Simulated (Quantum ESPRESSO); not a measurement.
# How the atoms sit in ScAs

ScAs in the cubic space group Fm3̄m; a = 5.421 Å. Cell and atoms were relaxed with PBE with D3(BJ) dispersion in Quantum ESPRESSO.

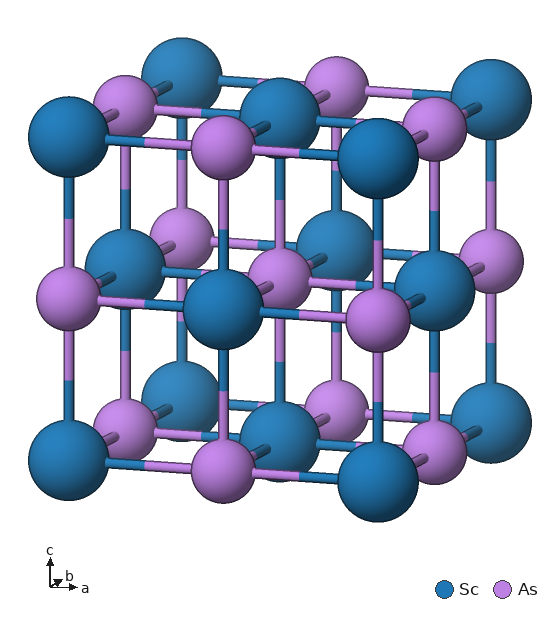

The picture shows more atoms than one cell owns: a corner is shared by eight cells, an edge by four and a face by two. That gives:

```
element        place  drawn  share of each  atoms
     Sc  at a corner      8            1/8      1
     Sc    on a face      6            1/2      3
     As   on an edge     12            1/4      3
     As       inside      1              1      1
```

So the cell holds 4 Sc and 4 As, which is four formula units of ScAs.

Its volume is 159.31 Å³ and the atoms in it weigh 479.51 u, so the density is 479.51 × 1.6605 / 159.31 = 5.00 g/cm³.

Cost of the run (Quantum ESPRESSO's pw.x, cell relaxation, PBE+D3(BJ), ScAs, 2 atoms, k-mesh 10×10×10, cutoff 612.3 eV): 21 s of wall time on 4 MPI ranks of Arm Neoverse V1, shared host.

[This study's Quantum ESPRESSO runs used version 7.5.]
